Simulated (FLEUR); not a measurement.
System: C, space group P6_3/mmc (No. 194).

The given structure:
```
CELL_PARAMETERS angstrom
2.52210 0.00000 0.00000
-1.26105 2.18420 0.00000
0.00000 0.00000 4.11860
ATOMIC_POSITIONS crystal
C 0.66667 0.33333 0.93750
C 0.33333 0.66667 0.43750
C 0.66667 0.33333 0.56250
C 0.33333 0.66667 0.06250
```

How it was computed, with FLEUR MaX-R8.1 (later development tree): all-electron LAPW DFT, no spin polarisation; energies at scaled volumes of the given cell, shape and fractions fixed, counted from the fit's minimum, third-order Birch-Murnaghan fit. Level: r2SCAN.

k mesh 12×12×7; occupations Fermi–Dirac; smearing width 0.05 eV; potentials all electron; program settings basis FLAPW, kmax 5.5 1/bohr.

Predict the energy against volume. The volume takes the values 5.3318, 5.4452, 5.6721, 5.8990, 6.0124 Å³/atom.

A third-order Birch–Murnaghan fit gives V0 = 5.66 Å³/atom, B0 = 451 GPa and B′ = 3.8. The energy is 29.28 meV/atom at volume 5.3318 Å³/atom and 28.22 meV/atom at 6.0124 Å³/atom; the lowest computed point is at volume 5.6721 Å³/atom (0.04 meV/atom), and no other minimum shows.

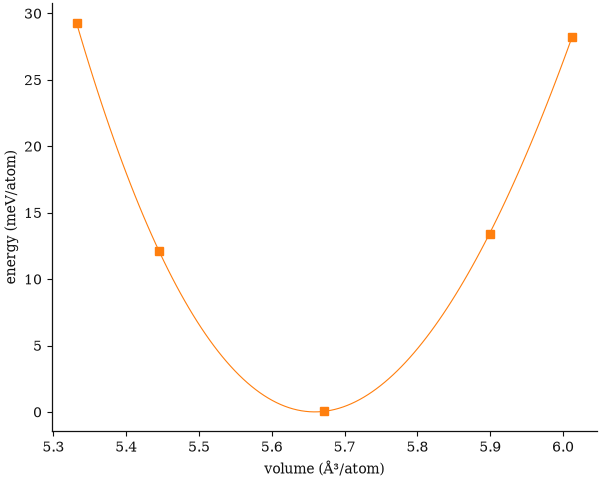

Note: shape and atomic fractions are frozen while scaling, which makes layered, chain and framework solids too stiff.
